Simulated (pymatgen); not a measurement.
# How thermal motion changes the powder pattern of LiBeH₃

LiBeH₃ (space group Pnma, No. 62); a = 4.536 Å, b = 6.299 Å and c = 4.410 Å. The lines were computed for Mo Kα₁ radiation (0.7093 Å) by kinematic theory, once with the atoms at rest and then with B factors that average 2.45 Å², 4.89 Å² and 9.79 Å². Each pattern is scaled to its strongest line; the right panel compares each line with its height for atoms at rest, relative to the line at the lowest angle.

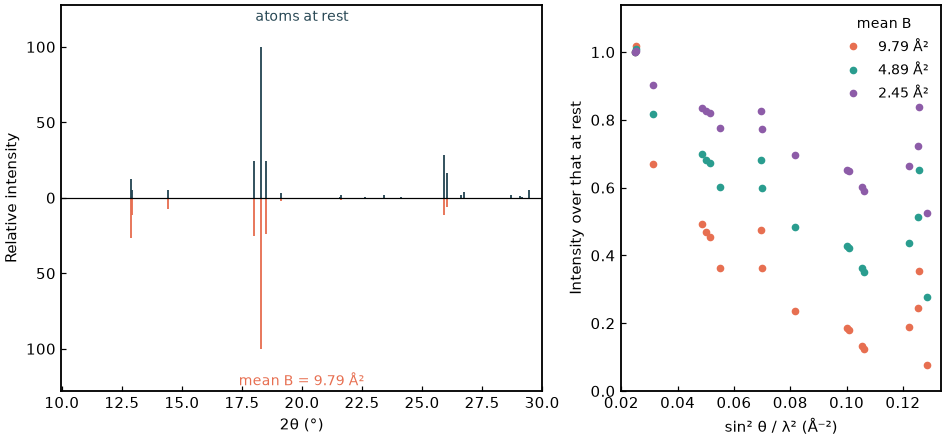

Thermal motion leaves every line where it is and weakens it by exp(−2B sin² θ/λ²), the more the higher the angle. (311) at 29.46°, the line at the highest angle that all runs share, keeps 8 % of its intensity when B averages 9.79 Å², measured against (101) at 12.88°. The formula with that mean B gives 13 %. The difference comes from the atoms' unlike B factors, which weigh differently in each line.

Measured cost of the runs behind these results (pymatgen, X-ray powder pattern, LiBeH3): 4 runs, 1.6 s each, on 1 thread of Arm Neoverse V1, shared host.
